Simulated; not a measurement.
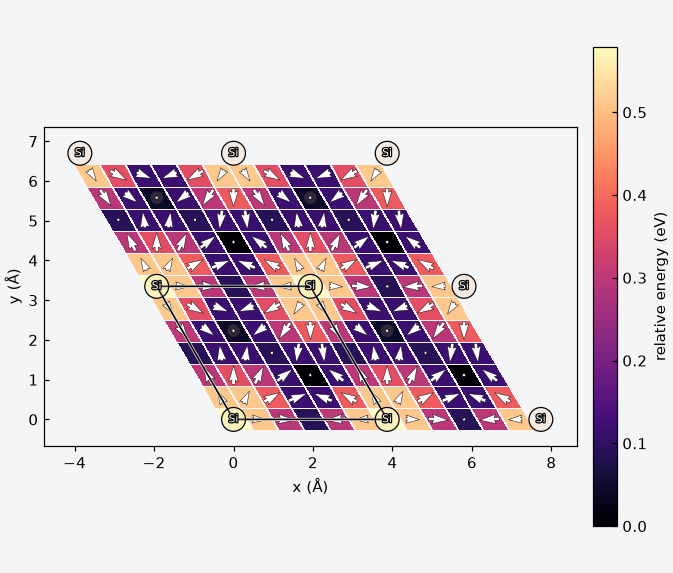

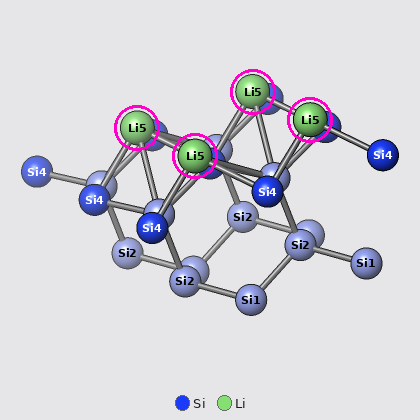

Energy landscape of Li on a Si(111) slab cut from the Fd-3m phase, its upper half relaxed before the scan (4 atoms of substrate and one adsorbate in a 1 × 1 cell). 
- Li is moved over the surface cell; relaxed at each place: the height of the adsorbate's atoms; substrate rigid; the origin of the map has the adsorbate above Si4.
- Places are given modulo a cell vector. The map is drawn in real space over the plane of the surface.
- The grid has 6 × 6 points; 10 points were computed and 26 follow by symmetry.
- Energies: eV, counted from the lowest grid point.
- The magnetic moment jumps between some neighbouring points. With one adsorbate in each 1 × 1 cell, its nearest image is 3.9 Å away, so neighbouring adsorbates interact.
- The calculation used DFT PBE, scalar-relativistic, plane waves, PAW. Settings: cutoff 420 eV, k-mesh 9×9×1, gaussian smearing 0.05 eV, spin-polarised.

Drawn: one coloured cell a grid point, arrows along the force (downhill), their lengths compressed, labelled circles for the atoms of the top layer and small ones for the second layer, the outline of one cell of the 2 × 2 shown. The second picture is the structure at the lowest point; rings mark the moved atoms.

> Summarise what can be read from the map.

The lowest grid point is at a threefold hollow, (4/6, 2/6) of the cell vectors. The highest grid point, the top site over a surface Si atom, (0/6, 0/6) of the cell vectors, lies 0.579 eV above the lowest. At the lowest point the adsorbate has 3 Si at 2.65 Å as nearest neighbours, at the highest 1 Si at 2.55 Å. Its relaxed height above the top atom is 1.43 Å at the lowest and 2.55 Å at the highest point.

The values on the grid:

```
second ↓, first →    0/6    1/6    2/6    3/6    4/6    5/6
              5/6  0.512  0.356  0.117  0.117  0.356  0.512
              4/6  0.295  0.117  0.044  0.117  0.295  0.380
              3/6  0.090  0.117  0.117  0.090  0.116  0.116
              2/6  0.295  0.356  0.295  0.116  0.000  0.116
              1/6  0.512  0.512  0.380  0.116  0.116  0.380
              0/6  0.579  0.512  0.295  0.090  0.295  0.512
```

The input of one point:

```yaml
crystal:
  lattice:
    - [3.8675355481, 0.0, 0.0]
    - [-1.9337677741, 3.3493840347, 0.0]
    - [0.0, 0.0, 19.4372968034]
  atoms:
    - { symbol: Si, position: [0.3333333333, 0.6666666667, 0.2057899326] }
    - { symbol: Si, position: [0.0, 0.0, 0.2464055283] }
    - { symbol: Si, position: [0.0, 0.0, 0.3748662348] }
    - { symbol: Si, position: [0.6666666667, 0.3333333333, 0.4083539436] }
    - { symbol: Li, position: [1.3333333333, 0.6666666667, 0.4570005432], spin: 1.0 }
basis:
  ecutwfc: 420
kpoints:
  mp_grid: { grid: [9, 9, 1] }
hamiltonian:
  xc: pbe
  pseudopotentials: { kind: paw, paw: { folder: soft_1 } }
scf:
  occupations: { method: gaussian, width: 0.05 }
output:
  forces: true
  eigenvalues: true
  populations: true
  write_density: true
  write_potential: true
  elf: true
  volumetric_format: npy
magnetization:
  spin_polarized: true
relax:
  adjacent_minimum: "off"
  f_tol: 0.025
  max_steps: 16
  constraints: [{ sites: [0, 1, 2, 3] }, { sites: [4], fix: xy }]
efield:
  axis: 3
  dipole_correction: true
  ramp_width: 0.04
```

Each point was launched as `dft run input.yaml --threads 1 --pin off --max-ram 3072MiB --backend cpu --events-out ev --progress --plain --runs-dir out`. The whole map (10 points run) took 18 min on 1 thread of Arm Neoverse V1, on a shared host.
